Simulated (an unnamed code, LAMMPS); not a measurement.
## Structural relaxation of K+ BF4- in propylene carbonate and diethyl carbonate, from a frame at 330 K (197 atoms)

Aim: bring K+ BF4- in propylene carbonate and diethyl carbonate, from a frame at 330 K (197 atoms) to a nearby minimum of the energy and see what moves.

Main program and level: unnamed code; Kohn-Sham DFT, PBEsol, PAW (set soft_2), plane waves.

## (1) Starting point

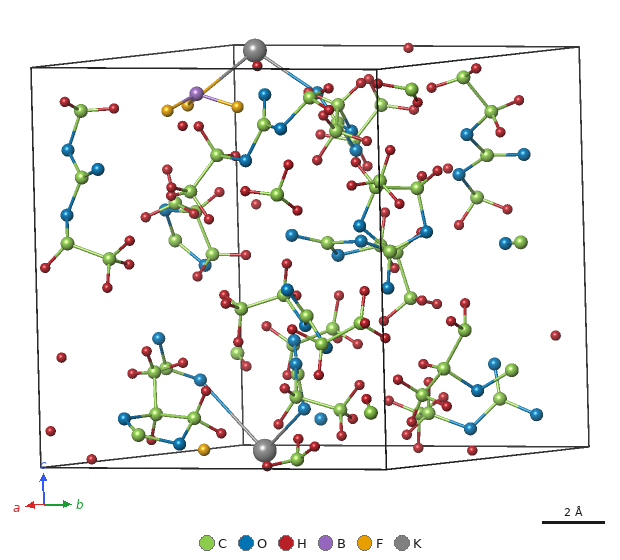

The starting structure, seen slightly off an axis (carbon green, oxygen blue, hydrogen red, boron purple, fluorine orange, potassium grey). Bonds to atoms that aren't drawn are left out. Some periodic images of atoms are drawn too.

The cell holds 197 atoms: 55 C, 36 O, 100 H, 1 B, 4 F and 1 K. Its edges and angles: a = 13.039 Å, b = 13.039 Å, c = 13.039 Å, α = 90.0°, β = 90.0°, γ = 90.0°. 5 propylene carbonate, 7 diethyl carbonate, 1 K+, 1 BF4- placed at random, at 1.1 g/cm³; overlaps pushed apart, then 10 ps at 550 K with stiff harmonic cages for PF6 and BF4 with UFF radii; Joung-Cheatham ions (J. Phys. Chem. B 112, 9020 (2008)); MMFF94 bonds, angles, torsions, charges and radii (Halgren, J. Comput. Chem. 17, 490 (1996)) in harmonic and 12-6 forms; charges of ions scaled by 0.8. Snapshot after 30 ps at 330 K and fixed volume.

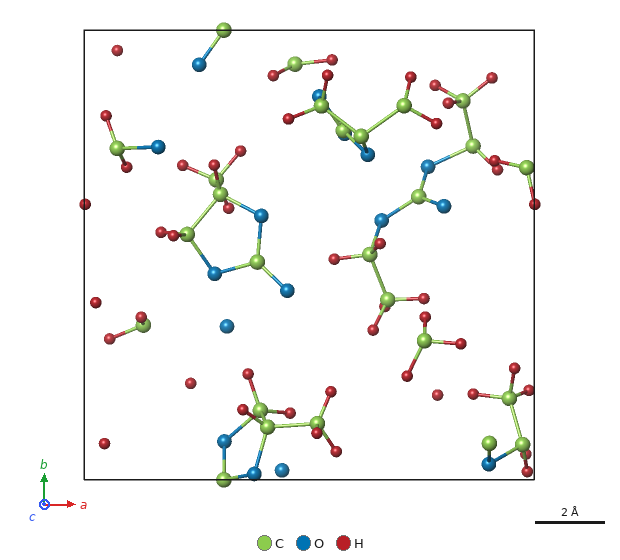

A slice 6 Å thick through the middle of the cell. Bonds to atoms that aren't drawn are left out.

Before any run, some limits are plain. The network of contacts between molecules at the start is that of the classical potential that made the cell. The functional has no dispersion term, which matters for the binding between molecules or layers. Sampling is at Γ alone, for a cell whose shortest periodic width is 13 Å.

## (2) How the cell was made

A classical potential makes the cell.

This step: classical MD, stiff harmonic cages for PF6 and BF4 with UFF radii; Joung-Cheatham ions (J. Phys. Chem. B 112, 9020 (2008)); MMFF94 bonds, angles, torsions, charges and radii (Halgren, J. Comput. Chem. 17, 490 (1996)) in harmonic and 12-6 forms; charges of ions scaled by 0.8 (LAMMPS 22 Jul 2025 - Update 4).

in.lmp reads:

```
# K+ BF4- in propylene carbonate and diethyl carbonate
units real
atom_style full
boundary p p p
bond_style harmonic
angle_style harmonic
dihedral_style opls
improper_style harmonic
special_bonds lj 0 0 0.5 coul 0 0 0.75
read_data data.lmp
neigh_modify delay 0 every 1 check yes one 4000
comm_modify cutoff 12.0
timestep 0.5
thermo_style custom step time temp pe press density
thermo_modify norm yes
# push overlapping molecules apart
pair_style soft 2.6
pair_coeff * * 0.0
variable a equal ramp(1,60)
fix ad all adapt 1 pair soft a * * v_a
velocity all create 550 238320 mom yes dist gaussian
fix lim all nve/limit 0.03
fix lan all langevin 550 550 50 238321 zero yes
thermo 1000
run 3000 post no
unfix ad
pair_style lj/cut/coul/long 9.0
pair_modify mix arithmetic tail yes
pair_coeff 1 1 0.0678 3.3680   # C
pair_coeff 2 2 0.0763 3.0430   # O
pair_coeff 3 3 0.0678 3.4070   # C
pair_coeff 4 4 0.0763 2.9870   # O
pair_coeff 5 5 0.0216 2.5400   # H
pair_coeff 6 6 0.1800 3.6375   # B
# [... 20 lines left out ...]
compute msd all msd com yes
thermo 7500
fix md all nvt temp 330 330 100
run 30000 post no
print "== T330: mean square displacement over the hold $(c_msd[4]:%.2f) A^2"
unfix md
uncompute msd
write_dump all custom T330.dump id type xs ys zs modify sort id
```

Command:

```console
lmp -in in.lmp -log none -nocite
```

Numbers of over 12 decimals in the logs are rounded to 6 here.

The log of the run:

```text
LAMMPS (22 Jul 2025 - Update 4)
Reading data file ...
  orthogonal box = (0 0 0) to (13.0393 13.0393 13.0393)
  197 atoms
  orthogonal box = (0 0 0) to (13.0393 13.0393 13.0393)
  194 bonds
  318 angles
  336 dihedrals
  12 impropers
WARNING: Bond/angle/dihedral extent > half of periodic box length
   Step          Time           Temp          PotEng         Press         Density
         0   0              550            0.239859       2272.4447      1.096001
      1000   500            515.62296      1.6399926      14430.466      1.096001
      2000   1000           488.87578      1.8058026      18232.349      1.096001
      3000   1500           505.47037      1.6338669      21093.75       1.096001
WARNING: Bond/angle/dihedral extent > half of periodic box length
PPPM initialization ...
  G vector (1/distance) = 0.2992848
  grid = 8 8 8
[... 31 lines left out ...]
WARNING: Bond/angle/dihedral extent > half of periodic box length
   Step          Time           Temp          PotEng         Press         Density
[... 4 lines left out ...]
WARNING: Bond/angle/dihedral extent > half of periodic box length
WARNING: Bond/angle/dihedral extent > half of periodic box length
   Step          Time           Temp          PotEng         Press         Density
[... 2 lines left out ...]
     30000   29000          331.62504     -2.1813376      4703.4072      1.096001
     37500   36500          312.12628     -2.1348309      3454.8473      1.096001
     45000   44000          317.14911     -2.1812032     -426.97666      1.096001
     47000   46000          315.83192     -2.2240127      7011.6456      1.096001
WARNING: Bond/angle/dihedral extent > half of periodic box length
== T330: mean square displacement over the hold 12.51 A^2
```

The input also reads data.lmp (atoms, bonds and types; not printed here).

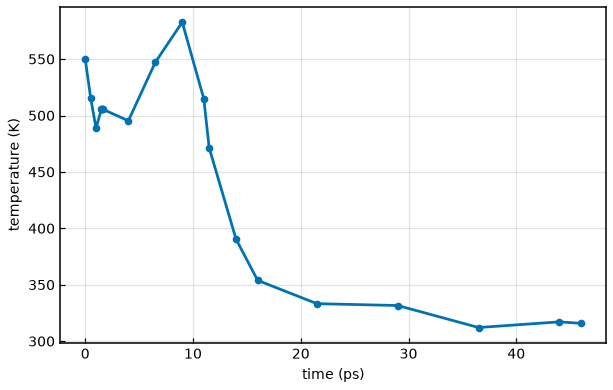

Temperature, plotted against time.

## (3) Single point at the start

A single point comes first, to see the forces before anything moves.

input.yaml reads:

```yaml
crystal:
  lattice:
    - [13.0393, 0.0, 0.0]
    - [0.0, 13.0393, 0.0]
    - [0.0, 0.0, 13.0393]
  atoms:
    - { symbol: C, position: [0.09316, 0.56595, 0.08741] }
    - { symbol: C, position: [0.17968, 0.64363, 0.09256] }
    - { symbol: O, position: [0.1451, 0.74344, 0.05227] }
    - { symbol: C, position: [0.08894, 0.79795, 0.12418] }
    - { symbol: O, position: [0.07393, 0.77615, 0.21019] }
    - { symbol: O, position: [0.06718, 0.89016, 0.08371] }
    - { symbol: C, position: [0.99004, 0.95335, 0.14099] }
    - { symbol: C, position: [0.03678, 0.01072, 0.23173] }
    - { symbol: H, position: [0.12064, 0.49485, 0.11983] }
    - { symbol: H, position: [0.07579, 0.5506, 0.9996] }
    - { symbol: H, position: [0.02626, 0.59813, 0.12385] }
    - { symbol: H, position: [0.20057, 0.65875, 0.17207] }
    - { symbol: H, position: [0.24276, 0.61634, 0.04236] }
    - { symbol: H, position: [0.9568, 0.00568, 0.08879] }
    - { symbol: H, position: [0.92857, 0.90535, 0.17169] }
    - { symbol: H, position: [0.08737, 0.06599, 0.20192] }
    - { symbol: H, position: [0.07333, 0.95455, 0.28222] }
    - { symbol: H, position: [0.98179, 0.05706, 0.27435] }
    - { symbol: C, position: [0.78775, 0.97529, 0.93781] }
    - { symbol: C, position: [0.85008, 0.05333, 0.88355] }
    - { symbol: O, position: [0.85125, 0.01378, 0.7852] }
    - { symbol: C, position: [0.90079, 0.08074, 0.72004] }
    - { symbol: O, position: [0.95228, 0.1585, 0.74371] }
    - { symbol: O, position: [0.89957, 0.03462, 0.62554] }
    - { symbol: C, position: [0.9745, 0.07818, 0.55938] }
    - { symbol: C, position: [0.94509, 0.18093, 0.51917] }
    - { symbol: H, position: [0.76775, 0.0113, 0.00791] }
    - { symbol: H, position: [0.83368, 0.9046, 0.95483] }
    - { symbol: H, position: [0.71825, 0.95086, 0.90149] }
    - { symbol: H, position: [0.81517, 0.12858, 0.88782] }
    - { symbol: H, position: [0.92677, 0.05249, 0.91052] }
    - { symbol: H, position: [0.0447, 0.0804, 0.60473] }
    [... 159 atom lines left out ...]
    - { symbol: B, position: [0.53079, 0.20179, 0.90898] }
    - { symbol: F, position: [0.45446, 0.13012, 0.87549] }
    - { symbol: F, position: [0.50118, 0.3017, 0.87497] }
    - { symbol: F, position: [0.62796, 0.17316, 0.8718] }
    - { symbol: F, position: [0.54139, 0.2042, 0.01952] }
    - { symbol: K, position: [0.27788, 0.22479, 0.00269] }
kpoints:
  mp_grid: { grid: [1, 1, 1] }
hamiltonian:
  xc: pbesol
scf:
  occupations: { method: fermi_dirac, width: 0.05 }
output:
  forces: true
  stress: true
  populations: true
  dos:
    method: { smearing: { sigma: 0.08 } }
    de: 0.1
    projected: { site_lists: { B: [B], C: [C], F: [F], H: [H], K: [K] } }
  eigenvalues: true
```

Command:

```console
dft run input.yaml --threads 4 --pin off --max-ram 8192MiB --backend cpu --events-out ev --progress --plain --runs-dir out
```

The log of the run:

```text
Engine: dft, x86_64-unknown-linux-gnu
Pseudopotentials: kind: paw
Pseudopotential: C, paw, valence charge 4, recommended cutoff 420 eV (normal), C.paw
Pseudopotential: O, paw, valence charge 6, recommended cutoff 420 eV (normal), O.paw
Pseudopotential: H, paw, valence charge 1, recommended cutoff 420 eV (normal), H.paw
Pseudopotential: B, paw, valence charge 3, recommended cutoff 420 eV (normal), B.paw
Pseudopotential: F, paw, valence charge 7, recommended cutoff 420 eV (normal), F.paw
Pseudopotential: K, paw, valence charge 9, recommended cutoff 420 eV (normal), K.paw
[... 3 lines on functional and potentials left out ...]
Crystal: 197 atoms, lattice volume = 2216.985 Å³
Basis set: ecut = 420 eV, 43387 PW (Γ), exchange–correlation on 180×180×180 points (8 copies of the dense FFT grid, shifted against one another)
Bands: 485, of which v1, the nominal top of the filled ones, is band 288 counted from 1 (287 counted from 0)
Symmetry: 1 space group operations
Space group: P1 (ITA 1), of the structure as read, at distance tolerance 1.3e-4 Å
k-points: 1
[... 18 lines on functional and potentials left out ...]
Initial density: superposition of atomic densities (neutral atoms: chi_scale 0, normalization atom), corrected by the library's trained network
Initial wavefunctions: pseudopotential atomic-orbital guess
Functional: x = pbesol(κ = 0.804, μ = 0.123457), c = pbesol(β = 0.046)
SCF iter   1: F=—  HF=-40190.724122 eV  |F-HF|=—  |Δ(HF+E_count)|=         —  Δρ=7.48e-3  dr2=1.03e0  ethr=1.77e-3  ⟨swp⟩=6.0  Hψ=2232  notcnv=0  defer=77
preconditioner: auto → Resta (q_TF=auto, 2.179 Å⁻¹)  ε∞=2.3  [insulator: Δε(μ)=5.290 eV  Ē_g=16.018 eV  σ=0.050 eV  W_gap=1.00  n_scr=388 (ndim 8)  ℏωp=18.5 eV  f_vac=0.293  D(μ)=0.00/eV (n_scr^D=0)  ε∞_Penn≈2.3]
SCF iter   2: F=—  HF=-40190.525029 eV  |F-HF|=—  |Δ(HF+E_count)|=   1.99e-1  Δρ=2.79e-3  dr2=1.66e-1  ethr=1.78e-4  ⟨swp⟩=2.0  Hψ=836  notcnv=0  defer=192
SCF iter   3: F=—  HF=-40190.526182 eV  |F-HF|=—  |Δ(HF+E_count)|=   1.15e-3  Δρ=1.32e-3  dr2=4.60e-2  ethr=2.88e-5  ⟨swp⟩=2.0  Hψ=510  notcnv=0  defer=192
SCF iter   4: F=—  HF=-40190.534630 eV  |F-HF|=—  |Δ(HF+E_count)|=   8.45e-3  Δρ=5.65e-4  dr2=8.18e-3  ethr=7.99e-6  ⟨swp⟩=2.0  Hψ=573  notcnv=0  defer=192
SCF iter   5: F=—  HF=-40190.535544 eV  |F-HF|=—  |Δ(HF+E_count)|=   9.15e-4  Δρ=3.27e-4  dr2=2.43e-3  ethr=1.42e-6  ⟨swp⟩=2.0  Hψ=578  notcnv=0  defer=192
SCF iter   6: F=—  HF=-40190.535640 eV  |F-HF|=—  |Δ(HF+E_count)|=   9.59e-5  Δρ=7.84e-5  dr2=1.95e-4  ethr=4.22e-7  ⟨swp⟩=2.0  Hψ=559  notcnv=0  defer=192
SCF iter   7: F=—  HF=-40190.535721 eV  |F-HF|=—  |Δ(HF+E_count)|=   8.04e-5  Δρ=4.01e-5  dr2=3.23e-5  ethr=3.39e-8  ⟨swp⟩=2.0  Hψ=574  notcnv=0  defer=192
SCF iter   8: F=—  HF=-40190.535960 eV  |F-HF|=—  |Δ(HF+E_count)|=   2.39e-4  Δρ=1.86e-5  dr2=7.02e-6  ethr=5.60e-9  ⟨swp⟩=2.0  Hψ=771  notcnv=0  defer=192
SCF iter   9: F=—  HF=-40190.535961 eV  |F-HF|=—  |Δ(HF+E_count)|=   7.97e-7  Δρ=5.90e-6  dr2=7.93e-7  ethr=1.22e-9  ⟨swp⟩=2.0  Hψ=578  notcnv=0  defer=192
SCF iter  10: F=—  HF=-40190.535961 eV  |F-HF|=—  |Δ(HF+E_count)|=   2.53e-7  Δρ=2.81e-6  dr2=1.73e-7  ethr=1.38e-10  ⟨swp⟩=2.0  Hψ=579  notcnv=0  defer=192
SCF iter  11: F=-40190.535961 eV  HF=-40190.535961 eV  |F-HF|=2.51e-9  |Δ(HF+E_count)|=   2.09e-8  Δρ=9.48e-7  dr2=2.12e-8  ethr=1.74e-11  ⟨swp⟩=16.0  Hψ=3329  notcnv=0
SCF 1 converged in 11 iterations: F = -40190.535961 eV  dr2 = 2.12e-8
  greatest PAW one-centre occupation: 0.986 electrons in one spin orbital (limit 2), on the K atom at site 196 (counted from 0), in its partial waves of l = 0
SCF converged after 11 iterations
Free energy (F): -40190.535961 eV
Harris-Foulkes:  -40190.535961 eV  (|F-HF|=2.51e-9)
Internal energy: -40190.535961 eV  (E = F + TS)
E sigma→0 (E₀):  -40190.535961 eV
Fermi energy:    1.038507 eV
--- Per-component energies (eV) ---
  E_band       = -5103.035826
  E_kinetic    = 13825.402663
  E_local      = -52423.616376  (includes V_loc(G=0)·N_el)
  E_nonlocal   = 3733.046688
  E_hartree    = 20068.965322
  E_xc         = -6573.551895
  E_vxc        = -8330.878280  (∫ρ·V_xc dr)
  E_paw        = -12412.695667  (= ΣΔE_a)
  E_vpaw       = -2044.885296  (= ΣTr[D̂ρ^β])
  E_aug_tail   = -0.038109  (compensation charges beyond the density's cutoff)
  E_ewald      = -6410.771846
  E_core_change = 2.723259  (= ΣΔE_core)
  E_smearing   = -0.000000  (= −TS)
  E_closure    = 0.000000  (closes the sum)
  Σ components = -40190.535961   (vs F -40190.535961, Δ=0.00e0)
--- Forces (eV/Å), atoms counted from 1 ---
  atom   1  C      0.55269693     0.53283569    -2.80888211
  atom   2  C     -0.87423864     0.34532626    -0.55532603
  atom   3  O     -0.65987809    -0.07009148     0.87768113
  atom   4  C      1.91529338     1.56356997    -3.28751177
  atom   5  O     -0.77132553    -1.63689577     3.05808926
  atom   6  O     -1.24710634     0.58204884    -0.17905926
  atom   7  C      1.08541491    -1.03744559     1.52398952
  atom   8  C     -0.55862427    -1.18700358    -0.44107923
  atom   9  H     -0.11914703    -0.62601768     0.34354361
  atom  10  H      0.22729721     0.33878306     2.13357790
  atom  11  H     -0.59559855    -0.15351756     0.45704940
  atom  12  H      0.51114913    -0.19077473     0.27075171
  atom  13  H     -0.01203474     0.53950711     0.36454046
  atom  14  H     -0.26090894     0.73691166    -1.28986954
[...]
atom 196  F     -0.66517074    -0.15501588    -0.76951916
  atom 197  K      0.23093539    -0.40174506    -0.11755566
  max |Σ_I F_I| component: 1.08e-4 eV/Å
--- Stress (GPa, compression-positive) ---
        2.094564       0.247143       0.006364
        0.247143       1.015765      -0.350481
        0.006363      -0.350481       2.528713
  P = ⅓ Tr σ = 1.8797 GPa (18.797 kbar)
--- Band table (eV) ---
  k-point 0: bands = ["-29.2144", "-24.7941", "-24.7919", "-24.7424", [... 469 levels ...], "10.7458", "10.7586", "10.7698", "10.7910", "10.8222", "10.8662", "10.8992", "10.9278", "10.9470", "10.9630", "11.0175", "11.0456"]
--- Löwdin populations: 197 sites ---
  site symbol       q [e]
     0      C      4.4495
     1      C      4.0535
     2      O      6.2925
[...]
196      K      8.1202
  spilling = 0.012401 (of n_electrons = 576.000000)
```

It took 17 s on 4 threads of AMD EPYC 9R45, shared host; peak memory 3.3 GiB; 62 s of CPU time.

The column dr2 measures how far the density is from self-consistency, as an energy; F and HF (Harris–Foulkes) agree once it is small.

Read from the output:

- free energy: -40190.5360 eV
- free energy per atom: -204.0129 eV/atom
- SCF cycles: 11
- pressure: 1.88 GPa
- r.m.s. force component: 0.935 eV/Å
- longest force: 4.403 eV/Å
- Fermi energy: 1.039 eV
- gap (highest filled to lowest empty level): 5.215 eV
- spilling of the projection: 0.0124

The r.m.s. force component of 0.93 eV/Å and the pressure of 1.9 GPa set the starting point.

Neighbours are counted within 1.34 Å (H-C), 1.85 Å (C-C), 1.73 Å (C-O), 3.15 Å (O-K), 1.72 Å (F-B), 3.27 Å (F-K).

Length of the force by element and coordination:

| element | coordination | atoms | mean length of the force (eV/Å) | spread | least | most |
| --- | --- | --- | --- | --- | --- | --- |
| B | all | 1 | 0.771 | 0 | 0.771 | 0.771 |
| C | all | 55 | 1.87 | 0.887 | 0.437 | 4.40 |
| C | 3 | 12 | 2.26 | 0.850 | 1.13 | 4.11 |
| C | 4 | 43 | 1.76 | 0.866 | 0.437 | 4.40 |
| F | all | 4 | 0.781 | 0.232 | 0.411 | 1.03 |
| F | 1 | 3 | 0.783 | 0.268 | 0.411 | 1.03 |
| F | 2 | 1 | 0.775 | 0 | 0.775 | 0.775 |
| H | all | 100 | 1.01 | 0.492 | 0.164 | 2.69 |
| K | all | 1 | 0.478 | 0 | 0.478 | 0.478 |
| O | all | 36 | 1.80 | 0.970 | 0.172 | 3.96 |
| O | 1 | 10 | 1.99 | 0.984 | 0.478 | 3.55 |
| O | 2 | 26 | 1.73 | 0.954 | 0.172 | 3.96 |

(Continued in part 2 of 4.)

[Logs are printed without paths, hosts, clocks, repeated set-up lines and the standing remarks that a program may print on its own settings, such as how far it seeks lower states.]

[Hosts, paths, dates, database ids (printed as entryN), source tags and the programs' standing remarks are cut or masked in the printed files.]

[The MMFF94 radii named for the starting cell were scaled by 0.96; in molecules described by MMFF94, hydrogen bound to N, O or S took a small fixed 12-6 site in their place.]
